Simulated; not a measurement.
**TiHg(001) (P4/mmm bulk, 5 atomic planes (those closer than 0.6 Å count as one), 8 Å, Hg-terminated, slab composition Hg3Ti2): images, spectra and barriers**

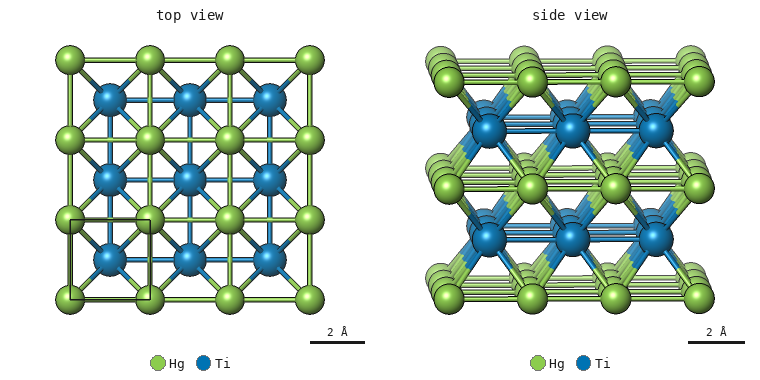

The relaxed structure from above and from the side.

These are results of an electronic-structure code, DFT PBEsol, scalar-relativistic, plane waves, PAW, not measurements. Cutoff 420 eV, 19 × 19 k-points, Gaussian smearing 0.1 eV, dipole correction. The slab is a cut without reconstruction beyond its cell, at the source's lattice constants, with its lower half held fixed and the rest relaxed. No spin polarisation. Spin–orbit coupling is left out; with Hg it can shift levels and gaps. The run couldn't confirm all of its levels under its output density. The run warns that the functional's potential is rough in the thin density of the vacuum, where the tip is; weak contrasts and barriers may feel it.

Model: Tersoff–Hamann, s-wave tip, no tip–sample forces. Bias windows are sharp sums over the levels of the k mesh.

The calculation's input:

```yaml
crystal:
  lattice:
    - [3.009, 0.0, 0.0]
    - [0.0, 3.009, 0.0]
    - [0.0, 0.0, 25.0820001282]
  atoms:
    - { symbol: Hg, position: [0.0, 0.0, 0.3388884442] }
    - { symbol: Ti, position: [0.5, 0.5, 0.4194442221] }
    - { symbol: Hg, position: [0.0, 0.0, 0.4976611914] }
    - { symbol: Ti, position: [0.5, 0.5, 0.5762450278] }
    - { symbol: Hg, position: [0.0, 0.0, 0.6518886981] }
basis:
  ecutwfc: 420
  fft_grid_basis: typed
kpoints:
  mp_grid: { grid: [19, 19, 1] }
hamiltonian:
  xc: pbesol
scf:
  occupations: { method: gaussian, width: 0.1 }
output:
  forces: true
  eigenvalues: true
  band_densities:
    - { e_range: [-2.0, -1.0] }
    - { e_range: [-1.0, -0.5] }
    - { e_range: [-0.5, -0.25] }
    - { e_range: [-0.25, 0.0] }
    - { e_range: [0.0, 0.25] }
    - { e_range: [0.25, 0.5] }
    - { e_range: [0.5, 1.0] }
    - { e_range: [1.0, 1.5] }
  band_residual_tolerance: 1.0e-05
  write_potential: true
  elf: true
  write_density: true
  volumetric_format: npy
efield:
  axis: 3
  dipole_correction: true
  ramp_width: 0.04
checkpoint:
  read: start.run
  write: ck
  compress: false
  write_wavefunctions: false
  write_every: 100000
```

Run with:

```sh
dft run input.yaml --threads 1 --pin off --max-ram 2211MiB --backend cpu --events-out ev --progress --plain --runs-dir out
```

Cost without the relaxation before it: 2.1 min on 1 thread of Arm Neoverse V2, with other jobs on the host, peak memory 0.76 GiB.

### 1. One image

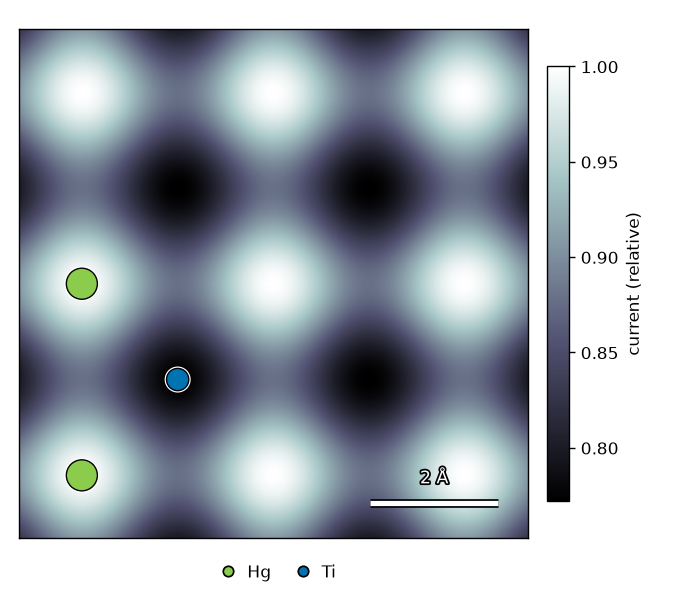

Constant-height image 3.0 Å above the topmost atom of this surface, sample bias +1.00 V. The atoms seen from above are drawn over one corner (deeper ones smaller).

> What lies under the maxima and minima of this image?

The brightest spots lie over the top Hg atoms; the darkest points are over the sites above the Ti atoms 1.9 Å below the top plane. The brightest point carries 1.3 times the current of the darkest.

### 2. Approach curves

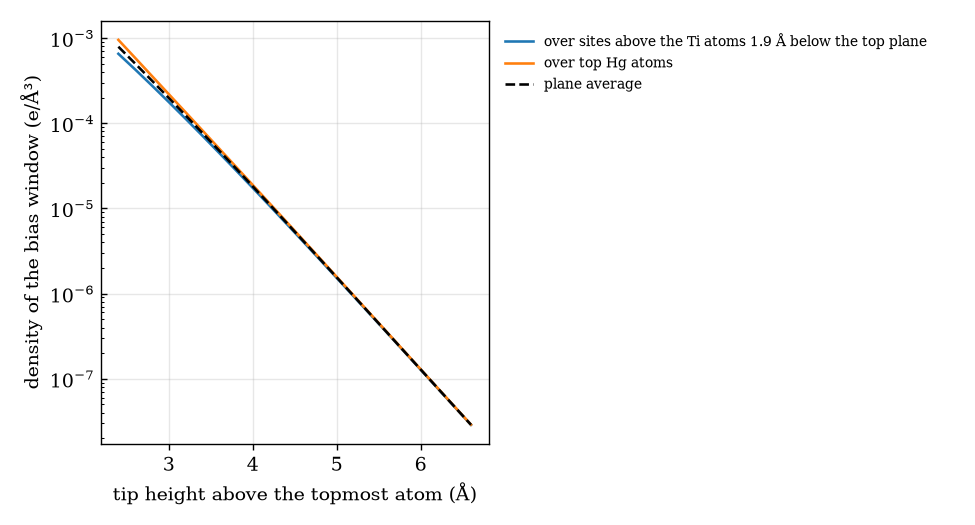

Approach curves over this surface at a sample bias of −0.50 V.

> How fast does the current decay, and what apparent barrier height does that imply?

Near 4 Å the plane average falls as exp(−2.43 z/Å), a factor of 11 per ångström, which gives an apparent barrier of 5.6 eV (0.952 eV Å² times the slope squared). The vacuum level lies 4.23 eV above zero bias. The apparent barrier is above 4.23 eV. At 4 Å the 0.25 eV of states nearest the highest filled state carry 57 % of the density. The value exceeds even the 4.73 eV between the vacuum level and the deepest states of the window, so their depth alone doesn't explain it. States away from the zone centre decay faster, since their momentum along the surface adds to the barrier, and that may account for the rest.

### 3. States by depth

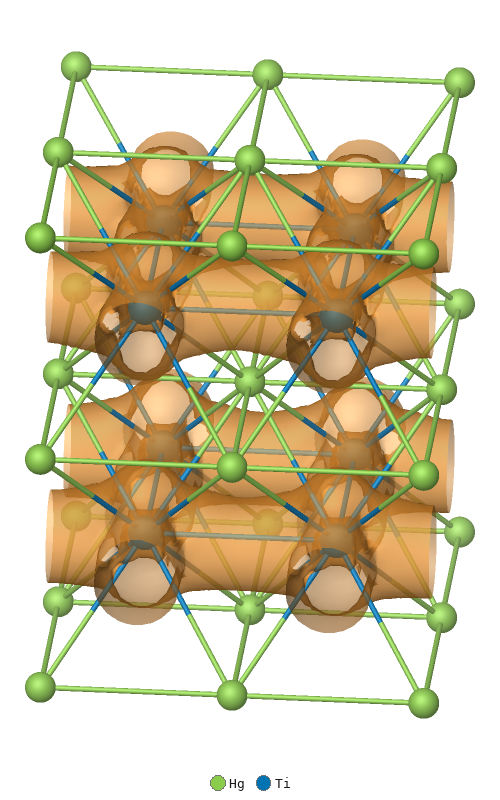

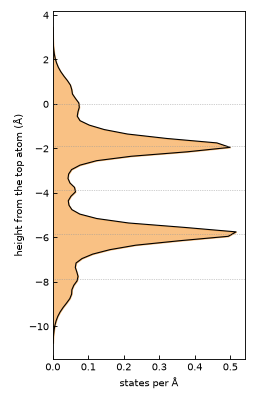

Density of all states between −0.50 and −0.25 eV (zero: the Fermi level) of this surface: orange isosurface at 1.7 × 10⁻² e/Å³, seen from the side, tilted, and the full density summed over planes, the part near the nuclei included (dotted lines mark the atomic planes).

The first picture shows the smooth PAW orbitals' density alone, which lacks about 26 % of these states' charge, near the nuclei; the shares below count all of it.

> Where in the slab do these states sit?

The window holds 1.4 states per cell. Shares by plane (space cut midway between planes), top to bottom: Hg 11 %, Ti 35 %, Hg 7 %, Ti 37 %, Hg 11 %; the outer planes' shares include the vacuum, and density in a gap between layers is shared out between the planes on either side.
